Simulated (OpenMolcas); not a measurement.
Multiconfigurational calculation for Pa⁴⁺

System: Pa⁴⁺, among 6 point charges of −1 e at 2.62 Å, trigonal prism (D3h), axial distortion 1.02, whose field is part of the energies.
Method: state-averaged CASSCF, active space 1 electron in the shell 5f, basis ANO-RCC-VDZP, DKH2 scalar Hamiltonian, spin-orbit coupling by RASSI with atomic mean-field integrals (OpenMolcas).

### Input file
```
&GATEWAY
Coord
1

Pa 0.0 0.0 0.0
Basis=ANO-RCC-VDZP
Group=NoSym
NoMove
AngMom=0.0 0.0 0.0
AMFI
XField
6 Angstrom 0
2.009445 0.000000 1.681229 -1.000000
-1.004722 1.740230 1.681229 -1.000000
-1.004722 -1.740230 1.681229 -1.000000
2.009445 0.000000 -1.681229 -1.000000
-1.004722 1.740230 -1.681229 -1.000000
-1.004722 -1.740230 -1.681229 -1.000000
&SEWARD
&RASSCF
FileOrb=start.orb
Symmetry=1
Spin=2
nActEl=1 0 0
Inactive=43
Ras2=7
CIRoot=7 7 1
SDav=7
CIMx=300
Iter=120 100
PrWF=0.3
OrbListing=Nothing
MaxOrb=0
>>> COPY $Project.JobIph JOB001
&RASSI
NrOfJobIphs=1 7
1 2 3 4 5 6 7
IphNames
JOB001
EJob
SpinOrbit
DIPRint=1.0
SOCoupling=1000.0
Subsets=2
Property=9
'ANGMOM' 1 'ANGMOM' 2 'ANGMOM' 3 'MLTPL  1' 1 'MLTPL  1' 2 'MLTPL  1' 3
'AMFI' 1 'AMFI' 2 'AMFI' 3
SOProperty=3
'ANGMOM' 1 'ANGMOM' 2 'ANGMOM' 3
```

The file start.orb holds starting orbitals from an earlier step. A driver script formed the levels outside the program, from RASSI's spin-orbit matrix and the active-space energies, averaged over the components of each term or state.

Launched with:
```bash
OMP_NUM_THREADS=1 MOLCAS_MEM=2252 MOLCAS_PROJECT=a pymolcas a.inp > a.log  # once for each step of the input, in one work folder
```

### Output (extracts)
```
--- SEWARD ---
Basis set label: PA.ANO-RCC...8S7P5D3F1G.

      Electronic valence basis set:
      ------------------
      Associated Effective Charge  91.000000 au
      Associated Actual Charge     91.000000 au
      Nuclear Model: Point charge

      Shell  nPrim  nBasis  Cartesian Spherical Contaminant
         s      27       8        X
         p      24       7        X
         d      18       5                 X
         f      14       3                 X
         g       6       1                 X
                  Relativistic Douglas-Kroll-Hess integrals:
                    - DKH order of Hamiltonian: 2
                    - DKH order of Properties : 0
                  Atomic mean-field integrals
--- RASSCF ---
Wave function specifications:
      -----------------------------

      Number of closed shell electrons          86
      Number of electrons in active shells       1
      Max number of holes in RAS1 space          0
      Max nr of electrons in RAS3 space          0
      Number of inactive orbitals               43
      Number of active orbitals                  7
      Number of secondary orbitals              34
      Spin quantum number                      0.5
      State symmetry                             1
Orbital specifications:
      -----------------------

      Symmetry species                           1
                                                 a
      Frozen orbitals                            0
      Inactive orbitals                         43
      Active orbitals                            7
      RAS1 orbitals                              0
      RAS2 orbitals                              7
      RAS3 orbitals                              0
      Secondary orbitals                        34
      Deleted orbitals                           0
      Number of basis functions                 84
      Number of CSFs                             7
      Number of root(s) required                 7
      Iter CI   SX   CI       RASSCF       Energy    max ROT     max BLB   max BLB  Level Ln srch  Step   QN
          iter iter root      energy       change     param      element    value   shift minimum  type update
 Nr of preliminary CI iterations:   1
      Total energies have been shifted. Add               -27000.00 au
        1   1    7    0  -180.18241954    0.00E+00   1.35E-01*  43  55 1  2.21E-01*  0.37   0.00    SX    NO
        2   1    6    0  -180.27100944   -8.86E-02* -9.39E-03   37  66 1  5.05E-02*  0.47   0.00    SX    NO
        3   1    6    0  -180.27467327   -3.66E-03*  4.05E-03   43  55 1  1.62E-02*  0.46   0.00    SX    NO
        4   1    5    0  -180.27495788   -2.85E-04*  2.48E-03   43  55 1  4.82E-03*  0.46   0.00    SX    NO
        5   1    5    0  -180.27499044   -3.26E-05*  1.35E-03   43  55 1  1.76E-03*  0.46   1.55    LS   YES
        6   1    5    0  -180.27499511   -4.67E-06* -1.00E-03   36  65 1 -8.36E-04*  0.46   1.01    QN   YES
        7   1    5    0  -180.27499648   -1.37E-06* -7.07E-04   43  55 1 -2.05E-04*  0.46   1.17    QN   YES
        8   1    4    0  -180.27499672   -2.40E-07* -3.14E-04   43  55 1 -9.80E-05   0.46   1.44    LS   YES
        9   1    4    0  -180.27499674   -2.51E-08* -6.57E-05   39  68 1  9.17E-05   0.46   1.00    QN   YES
       10   1    4    0  -180.27499676   -1.26E-08* -5.07E-05   39  68 1  1.65E-05   0.46   1.30    QN   YES
       11   1    3    0  -180.27499676   -1.42E-09   1.90E-05   41  63 1 -6.50E-06   0.46   1.18    QN   YES
      Convergence after 11 iterations
       12   1    3    0  -180.27499676   -1.38E-10   1.90E-05   39  68 1 -2.47E-06   0.46   1.18    QN   YES
      Natural orbitals and occupation numbers for root  1
      sym 1:  -0.000000   1.000000   0.000000   0.000000  -0.000000   0.000000   0.000000
      Natural orbitals and occupation numbers for root  2
      sym 1:   1.000000   0.000000  -0.000000   0.000000   0.000000   0.000000   0.000000
      Natural orbitals and occupation numbers for root  3
      sym 1:  -0.000000  -0.000000   0.000000   1.000000  -0.000000  -0.000000   0.000000
::    RASSCF root number  1 Total energy: -27180.27868243
::    RASSCF root number  2 Total energy: -27180.27866927
::    RASSCF root number  3 Total energy: -27180.27390402
::    RASSCF root number  4 Total energy: -27180.27343423
::    RASSCF root number  5 Total energy: -27180.27343423
::    RASSCF root number  6 Total energy: -27180.27342657
::    RASSCF root number  7 Total energy: -27180.27342656
--- RASSI ---
SPIN-FREE ENERGIES:
  (Shifted by EMIN (a.u.) =     -27180.2786824311)

 SF State       Relative EMIN(au)   Rel lowest level(eV)    D:o, cm**(-1)      L_eff

     1             0.0000000000        0.0000000000              0.0000         3.0
     2             0.0000131643        0.0003582184              2.8892         3.0
     3             0.0047784109        0.1300271852           1048.7400         3.0
     4             0.0052481996        0.1428107857           1151.8467         3.0
     5             0.0052481996        0.1428107857           1151.8467         3.0
     6             0.0052558651        0.1430193752           1153.5291         3.0
     7             0.0052558706        0.1430195258           1153.5303         3.0
     Dipole printing threshold changed to   1.00000000E+00

++ Dipole transition strengths (spin-free states):
   -----------------------------------------------
     for osc. strength at least  1.00000000E+00

  ( Max oscillator strength is only    8.4789304653495609E-007 )
--
Eigenvalues of complex Hamiltonian:
   -----------------------------------
  (Shifted by EMIN (a.u.) =     -27180.2786824311)

 SO State       Relative EMIN(au)   Rel lowest level(eV)    D:o, cm**(-1)     J-value

     1            -0.0158976892        0.0000000000              0.0000         1.2
     2            -0.0158976892        0.0000000000              0.0000         1.2
     3            -0.0116371017        0.1159364918            935.0909         2.5
     4            -0.0116371017        0.1159364918            935.0909         2.5
     5            -0.0114385998        0.1213380031            978.6570         2.1
     6            -0.0114385998        0.1213380031            978.6570         2.1
     7             0.0123958078        0.7699052738           6209.7048         1.4
     8             0.0123958078        0.7699052738           6209.7048         1.4
     9             0.0171073759        0.8981135752           7243.7745         2.6
    10             0.0171073759        0.8981135752           7243.7745         2.6
    11             0.0174813807        0.9082907627           7325.8591         3.5
    12             0.0174813807        0.9082907627           7325.8591         3.5
    13             0.0177885364        0.9166488956           7393.2719         3.2
    14             0.0177885364        0.9166488956           7393.2719         3.2
Weights of the five most important spin-orbit-free states for each spin-orbit state.

 SO State  Total energy (au)           Spin-free states, spin, and weights
 -------------------------------------------------------------------------------------------------------
    1        -0.015898       1 0.5  0.4470    2 0.5  0.4465    4 0.5  0.0533    5 0.5  0.0533    3 0.5  0.0000
    2        -0.015898       1 0.5  0.4470    2 0.5  0.4465    4 0.5  0.0533    5 0.5  0.0533    3 0.5  0.0000
    3        -0.011637       3 0.5  0.4363    6 0.5  0.2819    7 0.5  0.2819    4 0.5  0.0000    5 0.5  0.0000
    4        -0.011637       3 0.5  0.4363    6 0.5  0.2819    7 0.5  0.2819    4 0.5  0.0000    5 0.5  0.0000
    5        -0.011439       5 0.5  0.3573    4 0.5  0.3573    7 0.5  0.1427    6 0.5  0.1427    3 0.5  0.0000
    6        -0.011439       5 0.5  0.3573    4 0.5  0.3573    7 0.5  0.1427    6 0.5  0.1427    3 0.5  0.0000
    7         0.012396       2 0.5  0.5005    1 0.5  0.4995    4 0.5  0.0000    5 0.5  0.0000    7 0.5  0.0000
    8         0.012396       2 0.5  0.5005    1 0.5  0.4995    4 0.5  0.0000    5 0.5  0.0000    7 0.5  0.0000
    9         0.017107       4 0.5  0.4467    5 0.5  0.4467    1 0.5  0.0534    2 0.5  0.0531    3 0.5  0.0000
   10         0.017107       4 0.5  0.4467    5 0.5  0.4467    1 0.5  0.0534    2 0.5  0.0531    3 0.5  0.0000
   11         0.017481       3 0.5  0.5637    6 0.5  0.2181    7 0.5  0.2181    4 0.5  0.0000    5 0.5  0.0000
   12         0.017481       3 0.5  0.5637    6 0.5  0.2181    7 0.5  0.2181    4 0.5  0.0000    5 0.5  0.0000
```

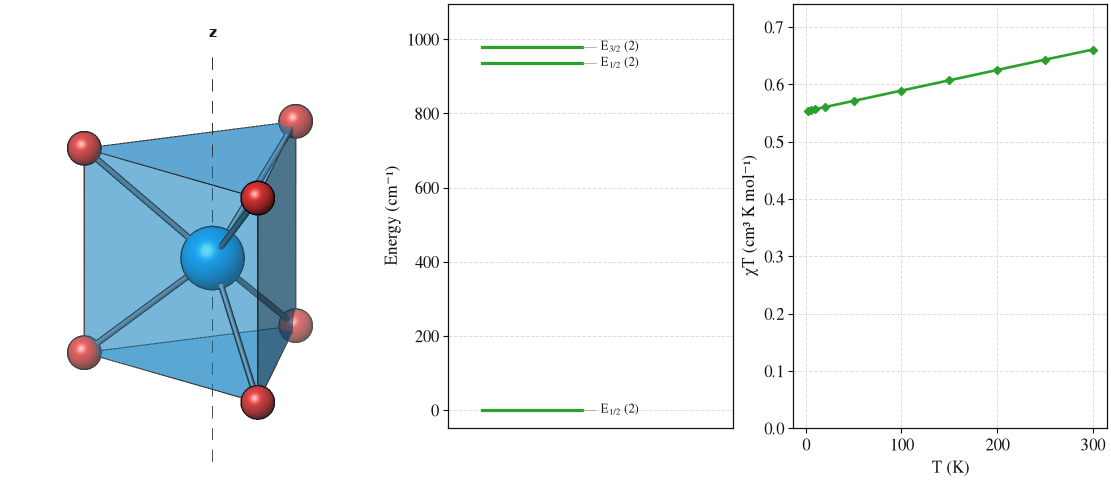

Pa⁴⁺ (5f) among 6 point charges of −1 e at 2.62 Å, arranged as: trigonal prism (D3h), axial distortion 1.02, with its levels and susceptibility. Labels give the representation in O, Td, D4 or D3 as the site allows (double group for half-integer spin) where it could be assigned and, in brackets, the degeneracy; spin-free states, where drawn, share the zero of the spin-orbit levels. Powder susceptibility by Van Vleck's formula. The ground level is E₁/₂, a Kramers doublet, 100 % from states of spin multiplicity 2, effective J = 2.50, with |mJ| = 5/2 the largest share (100 %). Its principal g values are 0.00, 0.00 and 4.21, easy-axis. The next level lies at 935 cm⁻¹ (E₁/₂). The lowest J multiplet spreads over 979 cm⁻¹. χT is 0.554 cm³ K mol⁻¹ at 2 K and 0.661 at 300 K, an effective moment of 2.30 μB.

### Results in brief

- outcome: converged
- energy of the lowest spin-free term: −27180.27868 hartree
- energy of the lowest spin-orbit level: −27180.29458 hartree
- largest spread among components of a term: 0.0 cm⁻¹
- hardware: 1 thread of Intel Xeon (Granite Rapids), 64 GiB of memory available, shared host
- wall time: 3.7 s

### Notes

Limits: point charges have no covalency.
